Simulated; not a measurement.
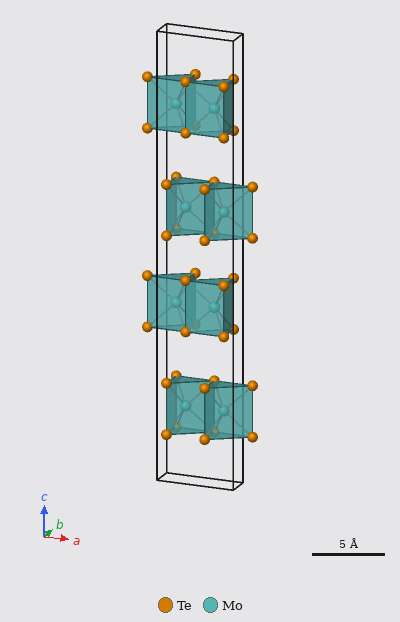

The starting structure (polyhedral view of the 2 × 1 repeat of the cell, with the vacuum cut short, seen slightly off an axis; polyhedra are completed across the faces of the cell). An atom can appear more than once, as a periodic image.

Geometry relaxation of MoTe2 (part 1 of 3)

MoTe2 (slab, 12 atoms in the cell), computed with DFT PBE, scalar-relativistic, plane waves, PAW, no spin polarisation.

The structure derives from an entry of the Crystallography Open Database. The input holds or restrains some coordinates. Forces given for the steps count only the free coordinates. It belongs to a series of runs on one base structure; here: clean surface, atoms relaxed.

## Input
```yaml
crystal:
  lattice:
    - [3.51819975, 0.0, 0.0]
    - [-1.75909988, 3.04685036, 0.0]
    - [0.0, 0.0, 44.5655888181]
  atoms:
    - { symbol: Te, position: [0.33333333, 0.66666667, 0.2243883737] }
    - { symbol: Mo, position: [0.66666667, 0.33333333, 0.2648364957] }
    - { symbol: Te, position: [0.33333333, 0.66666667, 0.3052846176] }
    - { symbol: Te, position: [0.66666667, 0.33333333, 0.3811640433] }
    - { symbol: Mo, position: [0.33333333, 0.66666667, 0.4216121652] }
    - { symbol: Te, position: [0.66666667, 0.33333333, 0.4620602872] }
    - { symbol: Te, position: [0.33333333, 0.66666667, 0.5379397128] }
    - { symbol: Mo, position: [0.66666667, 0.33333333, 0.5783878348] }
    - { symbol: Te, position: [0.33333333, 0.66666667, 0.6188359567] }
    - { symbol: Te, position: [0.66666667, 0.33333333, 0.6947153824] }
    - { symbol: Mo, position: [0.33333333, 0.66666667, 0.7351635043] }
    - { symbol: Te, position: [0.66666667, 0.33333333, 0.7756116263] }
basis:
  ecutwfc: 420.0
  fft_grid_basis: typed
kpoints:
  mp_grid: { grid: [9, 9, 1] }
hamiltonian:
  xc: pbe
  pseudopotentials: { kind: paw }
scf:
  occupations: { method: gaussian, width: 0.05 }
output:
  forces: true
  eigenvalues: true
efield:
  axis: 3
  dipole_correction: true
  ramp_width: 0.04
relax:
  adjacent_minimum: "off"
  f_tol: 0.04
  max_steps: 40
  constraints: [{ sites: [0, 1, 2, 3, 4, 5] }]
```

Hardware: 2 threads of AMD EPYC (Zen 3), 32 GiB of memory available, shared host.

Command:
```bash
dft run input.yaml --threads 2 --pin off --max-ram 4423MiB --backend cpu --events-out ev --progress --plain --runs-dir out
```

## Output
```
Engine: dft, x86_64-unknown-linux-gnu
Pseudopotentials: kind: paw
Pseudopotential: Te, paw, valence charge 16, recommended cutoff 420 eV (normal), Te.paw
Pseudopotential: Mo, paw, valence charge 14, recommended cutoff 420 eV (normal), Mo.paw
Functional definition: PBE
  parameter kappa = 0.804
  parameter beta = 0.06672455060314922
  exchange = pbe_x(kappa = kappa, mu = beta*pi^2/3)
  correlation = pbe_c(beta = beta)
Crystal: 12 atoms, lattice volume = 477.718 Å³
Basis set: ecut = 420 eV, 9299 PW (Γ), exchange–correlation on 48×48×600 points (8 copies of the dense FFT grid, shifted against one another)
Bands: 111, of which v1, the nominal top of the filled ones, is band 92 counted from 1 (91 counted from 0)
Symmetry: 6 space group operations
k-points: 12 of 81 (time reversal used)
Non-local potential: Te, projectors of the file, l = 0: 2, l = 1: 2, l = 2: 2, l = 3: 2
Non-local potential: Mo, projectors of the file, l = 0: 3, l = 1: 2, l = 2: 2, l = 3: 1
PAW form: soft (Blöchl's): semilocal exchange-correlation on the pseudo side does not see the compensation charge
PAW one-centre angular grid: Te, 590 points (default); XC on 64 Gauss nodes
PAW one-centre angular grid: Mo, 590 points (default); XC on 64 Gauss nodes
Initial density: superposition of atomic densities (neutral atoms: chi_scale 0, normalization atom), corrected by the library's trained network
Initial wavefunctions: pseudopotential atomic-orbital guess
Functional: x = pbe(κ = 0.804, μ = 0.2195149727645171), c = pbe(β = 0.06672455060314922)
SCF iter   1: F=—  HF=-75666.796719 eV  |F-HF|=—  |Δ(HF+E_count)|=         —  Δρ=3.54e-3  dr2=1.12e-1  ethr=1.77e-3  p=0.000 e·Å  D=2.82e-13 V/Å  ΔV_dip=-0.00 eV  dr2_dipole=5.62e-9  V_vac-E_F(+/−)=4.21/4.21 eV  ⟨swp⟩=8.2  Hψ=5379  notcnv=0  defer=8
efield: sawtooth ramp at fractional position 0.9800 (placed from the atoms, in the widest stretch of the axis that holds none; the zero of the levels goes with the place), width 0.0400; the density the first Hamiltonian is built on has a dipole p = 0.000 e·Å; the dipole correction subtracts the counter field D = 2.82e-13 V/Å, which shifts the + side's vacuum level by -0.00 eV against the − side's; the planar-averaged density in the ramp window peaks in size at 9.0e-6 e/Å³
preconditioner: auto → Resta (q_TF=auto, 2.327 Å⁻¹)  ε∞=5.0  [insulator: Δε(μ)=0.852 eV  Ē_g=7.222 eV  σ=0.050 eV  W_gap=1.00  n_scr=122 (ndim 8)  ℏωp=14.4 eV  f_vac=0.375  D(μ)=0.00/eV (n_scr^D=0)  ε∞_Penn≈5.0  vacuum switching on, ρ_ref=3.8e-3 e/Å³]
SCF iter   2: F=—  HF=-75666.804265 eV  |F-HF|=—  |Δ(HF+E_count)|=   7.55e-3  Δρ=2.08e-3  dr2=3.97e-2  ethr=6.11e-5  p=-0.000 e·Å  D=-9.11e-6 V/Å  ΔV_dip=0.00 eV  dr2_dipole=7.64e-9  V_vac-E_F(+/−)=4.46/4.46 eV  ⟨swp⟩=2.0  Hψ=2025  notcnv=0  defer=120
SCF iter   3: F=—  HF=-75666.806113 eV  |F-HF|=—  |Δ(HF+E_count)|=   1.85e-3  Δρ=1.39e-3  dr2=4.58e-3  ethr=2.16e-5  p=-0.000 e·Å  D=-1.34e-5 V/Å  ΔV_dip=0.00 eV  dr2_dipole=1.79e-8  V_vac-E_F(+/−)=4.31/4.31 eV  ⟨swp⟩=2.1  Hψ=1547  notcnv=0  defer=120
SCF iter   4: F=—  HF=-75666.810870 eV  |F-HF|=—  |Δ(HF+E_count)|=   4.76e-3  Δρ=5.84e-4  dr2=5.35e-3  ethr=2.49e-6  p=0.000 e·Å  D=1.73e-5 V/Å  ΔV_dip=-0.00 eV  dr2_dipole=7.83e-8  V_vac-E_F(+/−)=4.31/4.31 eV  ⟨swp⟩=2.1  Hψ=1698  notcnv=0  defer=137
SCF iter   5: F=—  HF=-75666.810640 eV  |F-HF|=—  |Δ(HF+E_count)|=   2.30e-4  Δρ=8.84e-5  dr2=4.57e-5  ethr=2.49e-6  p=0.000 e·Å  D=4.25e-6 V/Å  ΔV_dip=-0.00 eV  dr2_dipole=7.47e-10  V_vac-E_F(+/−)=4.29/4.29 eV  ⟨swp⟩=2.0  Hψ=1472  notcnv=0  defer=138
SCF iter   6: F=-75666.810691 eV  HF=-75666.810685 eV  |F-HF|=5.20e-6  |Δ(HF+E_count)|=   4.54e-5  Δρ=5.01e-5  dr2=2.12e-5  ethr=2.17e-8  p=0.000 e·Å  D=8.54e-7 V/Å  ΔV_dip=-0.00 eV  dr2_dipole=1.75e-10  V_vac-E_F(+/−)=4.29/4.29 eV  ⟨swp⟩=13.9  Hψ=6045  notcnv=0
SCF 1 converged in 6 iterations: F = -75666.810691 eV  dr2 = 2.12e-5
  greatest PAW one-centre occupation: 0.998 electrons in one spin orbital (limit 2), on the Mo atom at site 7 (counted from 0), in its partial waves of l = 0
relax step   1: F+E_penalty+E_count = -75666.81069051 eV  Δ(F+E_penalty+E_count) = +0.000e0 eV  max|allowed force component| = 2.585e-1 eV/Å  Δτ_max = 0.0000 Å  (6 SCF iters, dr2 threshold 4.00e-5 eV, accepted)
Initial density: handed on by an earlier stage of this run
Initial wavefunctions: those handed on with the density
iter 1 solved again at ethr=8.37e-5 eV; its pass at ethr=3.10e-3 eV (dr2=1.54e-1 eV) is discarded
SCF iter   1: F=—  HF=-75666.824277 eV  |F-HF|=—  |Δ(HF+E_count)|=         —  Δρ=5.37e-3  dr2=1.53e-1  ethr=8.37e-5  p=0.000 e·Å  D=6.43e-7 V/Å  ΔV_dip=-0.00 eV  dr2_dipole=2.15e-3  V_vac-E_F(+/−)=4.29/4.29 eV  ⟨swp⟩=1.8  Hψ=4283  notcnv=0  defer=125
efield: sawtooth ramp at fractional position 0.9800 (handed on by an earlier solve), width 0.0400; the density the first Hamiltonian is built on has a dipole p = 0.000 e·Å; the dipole correction subtracts the counter field D = 6.43e-7 V/Å, which shifts the + side's vacuum level by -0.00 eV against the − side's; the planar-averaged density in the ramp window peaks in size at 5.5e-7 e/Å³
preconditioner: auto → Resta (q_TF=auto, 2.327 Å⁻¹)  ε∞=5.0  [insulator: Δε(μ)=0.853 eV  Ē_g=7.174 eV  σ=0.050 eV  W_gap=1.00  n_scr=122 (ndim 8)  ℏωp=14.4 eV  f_vac=0.369  D(μ)=0.00/eV (n_scr^D=0)  ε∞_Penn≈5.0  vacuum switching on, ρ_ref=3.7e-3 e/Å³]
SCF iter   2: F=—  HF=-75666.806784 eV  |F-HF|=—  |Δ(HF+E_count)|=   1.75e-2  Δρ=3.00e-3  dr2=6.53e-2  ethr=8.29e-5  p=-0.010 e·Å  D=-3.86e-3 V/Å  ΔV_dip=0.17 eV  dr2_dipole=4.90e-4  V_vac-E_F(+/−)=4.49/4.32 eV  ⟨swp⟩=2.2  Hψ=1848  notcnv=0  defer=125
SCF iter   3: F=—  HF=-75666.802095 eV  |F-HF|=—  |Δ(HF+E_count)|=   4.69e-3  Δρ=1.99e-3  dr2=2.78e-2  ethr=3.55e-5  p=-0.005 e·Å  D=-1.81e-3 V/Å  ΔV_dip=0.08 eV  dr2_dipole=5.59e-7  V_vac-E_F(+/−)=4.35/4.27 eV  ⟨swp⟩=2.3  Hψ=1778  notcnv=0  defer=125
SCF iter   4: F=—  HF=-75666.799368 eV  |F-HF|=—  |Δ(HF+E_count)|=   2.73e-3  Δρ=4.25e-4  dr2=1.62e-3  ethr=1.51e-5  p=-0.001 e·Å  D=-4.53e-4 V/Å  ΔV_dip=0.02 eV  dr2_dipole=2.02e-4  V_vac-E_F(+/−)=4.33/4.31 eV  ⟨swp⟩=2.0  Hψ=1805  notcnv=0  defer=128
SCF iter   5: F=—  HF=-75666.799205 eV  |F-HF|=—  |Δ(HF+E_count)|=   1.63e-4  Δρ=1.85e-4  dr2=4.05e-4  ethr=8.83e-7  p=-0.004 e·Å  D=-1.39e-3 V/Å  ΔV_dip=0.06 eV  dr2_dipole=1.42e-4  V_vac-E_F(+/−)=4.35/4.29 eV  ⟨swp⟩=2.0  Hψ=1716  notcnv=0  defer=134
SCF iter   6: F=—  HF=-75666.799191 eV  |F-HF|=—  |Δ(HF+E_count)|=   1.38e-5  Δρ=8.20e-5  dr2=9.40e-5  ethr=2.20e-7  p=-0.001 e·Å  D=-5.68e-4 V/Å  ΔV_dip=0.03 eV  dr2_dipole=3.27e-6  V_vac-E_F(+/−)=4.32/4.30 eV  ⟨swp⟩=2.0  Hψ=1544  notcnv=0  defer=134
SCF iter   7: F=—  HF=-75666.799191 eV  |F-HF|=—  |Δ(HF+E_count)|=   2.74e-7  Δρ=4.59e-5  dr2=4.00e-5  ethr=5.11e-8  p=-0.001 e·Å  D=-3.37e-4 V/Å  ΔV_dip=0.02 eV  dr2_dipole=1.31e-6  V_vac-E_F(+/−)=4.31/4.30 eV  ⟨swp⟩=2.1  Hψ=1553  notcnv=0  defer=134
SCF iter   8: F=-75666.799187 eV  HF=-75666.799189 eV  |F-HF|=1.40e-6  |Δ(HF+E_count)|=   2.18e-6  Δρ=1.32e-5  dr2=2.90e-6  ethr=2.27e-9  p=-0.001 e·Å  D=-2.07e-4 V/Å  ΔV_dip=0.01 eV  dr2_dipole=4.20e-7  V_vac-E_F(+/−)=4.30/4.29 eV  ⟨swp⟩=12.8  Hψ=6210  notcnv=0
SCF 2 converged in 8 iterations: F = -75666.799187 eV  dr2 = 2.90e-6
[... from here on the iterations of each SCF are left out, up to the last one ...]
relax step   2: F+E_penalty+E_count = -75666.79918734 eV  Δ(F+E_penalty+E_count) = +1.150e-2 eV  max|allowed force component| = 5.434e-1 eV/Å  Δτ_max = 0.1916 Å  (8 SCF iters, dr2 threshold 4.18e-6 eV, rejected (line search))
efield: sawtooth ramp at fractional position 0.9800 (handed on by an earlier solve), width 0.0400; the density the first Hamiltonian is built on has a dipole p = -0.001 e·Å; the dipole correction subtracts the counter field D = -2.08e-4 V/Å, which shifts the + side's vacuum level by +0.01 eV against the − side's; the planar-averaged density in the ramp window peaks in size at 2.6e-6 e/Å³
preconditioner: auto → Resta (q_TF=auto, 2.327 Å⁻¹)  ε∞=5.0  [insulator: Δε(μ)=0.876 eV  Ē_g=7.208 eV  σ=0.050 eV  W_gap=1.00  n_scr=122 (ndim 8)  ℏωp=14.4 eV  f_vac=0.372  D(μ)=0.00/eV (n_scr^D=0)  ε∞_Penn≈5.0  vacuum switching on, ρ_ref=3.8e-3 e/Å³]
SCF 3 converged in 10 iterations: F = -75666.826311 eV  dr2 = 5.40e-8
relax step   3: F+E_penalty+E_count = -75666.82631121 eV  Δ(F+E_penalty+E_count) = -1.562e-2 eV  max|allowed force component| = 4.069e-2 eV/Å  Δτ_max = 0.0940 Å  (10 SCF iters, accepted)
efield: sawtooth ramp at fractional position 0.9800 (handed on by an earlier solve), width 0.0400; the density the first Hamiltonian is built on has a dipole p = -0.000 e·Å; the dipole correction subtracts the counter field D = -1.71e-5 V/Å, which shifts the + side's vacuum level by +0.00 eV against the − side's; the planar-averaged density in the ramp window peaks in size at 1.8e-6 e/Å³
preconditioner: auto → Resta (q_TF=auto, 2.327 Å⁻¹)  ε∞=5.0  [insulator: Δε(μ)=0.892 eV  Ē_g=7.210 eV  σ=0.050 eV  W_gap=1.00  n_scr=122 (ndim 8)  ℏωp=14.4 eV  f_vac=0.370  D(μ)=0.00/eV (n_scr^D=0)  ε∞_Penn≈5.0  vacuum switching on, ρ_ref=3.8e-3 e/Å³]
SCF 4 converged in 13 iterations: F = -75666.836799 eV  dr2 = 5.92e-10
relax step   4: F+E_penalty+E_count = -75666.83679861 eV  Δ(F+E_penalty+E_count) = -1.049e-2 eV  max|allowed force component| = 3.173e-2 eV/Å  Δτ_max = 0.0981 Å  (13 SCF iters, accepted)
efield: sawtooth ramp at fractional position 0.9800 (handed on by an earlier solve), width 0.0400; the density the first Hamiltonian is built on has a dipole p = -0.000 e·Å; the dipole correction subtracts the counter field D = -4.42e-5 V/Å, which shifts the + side's vacuum level by +0.00 eV against the − side's; the planar-averaged density in the ramp window peaks in size at 7.3e-6 e/Å³
preconditioner: auto → Resta (q_TF=auto, 2.327 Å⁻¹)  ε∞=5.0  [insulator: Δε(μ)=0.921 eV  Ē_g=7.204 eV  σ=0.050 eV  W_gap=1.00  n_scr=122 (ndim 8)  ℏωp=14.4 eV  f_vac=0.367  D(μ)=0.00/eV (n_scr^D=0)  ε∞_Penn≈5.0  vacuum switching on, ρ_ref=3.8e-3 e/Å³]
SCF 5 converged in 12 iterations: F = -75666.850261 eV  dr2 = 3.04e-8
relax step   5: F+E_penalty+E_count = -75666.85026082 eV  Δ(F+E_penalty+E_count) = -1.346e-2 eV  max|allowed force component| = 5.301e-2 eV/Å  Δτ_max = 0.1425 Å  (12 SCF iters, accepted)
efield: sawtooth ramp at fractional position 0.9800 (handed on by an earlier solve), width 0.0400; the density the first Hamiltonian is built on has a dipole p = -0.000 e·Å; the dipole correction subtracts the counter field D = -5.41e-5 V/Å, which shifts the + side's vacuum level by +0.00 eV against the − side's; the planar-averaged density in the ramp window peaks in size at 1.9e-6 e/Å³
preconditioner: auto → Resta (q_TF=auto, 2.327 Å⁻¹)  ε∞=5.0  [insulator: Δε(μ)=0.938 eV  Ē_g=7.202 eV  σ=0.050 eV  W_gap=1.00  n_scr=122 (ndim 8)  ℏωp=14.4 eV  f_vac=0.364  D(μ)=0.00/eV (n_scr^D=0)  ε∞_Penn≈5.0  vacuum switching on, ρ_ref=3.8e-3 e/Å³]
SCF 6 converged in 9 iterations: F = -75666.862173 eV  dr2 = 1.65e-6
relax step   6: F+E_penalty+E_count = -75666.86217295 eV  Δ(F+E_penalty+E_count) = -1.191e-2 eV  max|allowed force component| = 3.153e-2 eV/Å  Δτ_max = 0.1910 Å  (9 SCF iters, dr2 threshold 1.71e-6 eV, accepted)
efield: sawtooth ramp at fractional position 0.9800 (handed on by an earlier solve), width 0.0400; the density the first Hamiltonian is built on has a dipole p = -0.000 e·Å; the dipole correction subtracts the counter field D = -8.94e-5 V/Å, which shifts the + side's vacuum level by +0.00 eV against the − side's; the planar-averaged density in the ramp window peaks in size at 1.9e-6 e/Å³
preconditioner: auto → Resta (q_TF=auto, 2.327 Å⁻¹)  ε∞=5.0  [insulator: Δε(μ)=0.932 eV  Ē_g=7.199 eV  σ=0.050 eV  W_gap=1.00  n_scr=122 (ndim 8)  ℏωp=14.4 eV  f_vac=0.364  D(μ)=0.00/eV (n_scr^D=0)  ε∞_Penn≈5.0  vacuum switching on, ρ_ref=3.8e-3 e/Å³]
SCF 7 converged in 5 iterations: F = -75666.862174 eV  dr2 = 1.26e-9
```

Time and hardware: the PBE relaxation behind this (12 atoms in its input) took 5.5 min (wall time) on 2 threads of AMD EPYC 7R43 (Zen 3). The machine was shared, so the time is rough. The program was a development build.
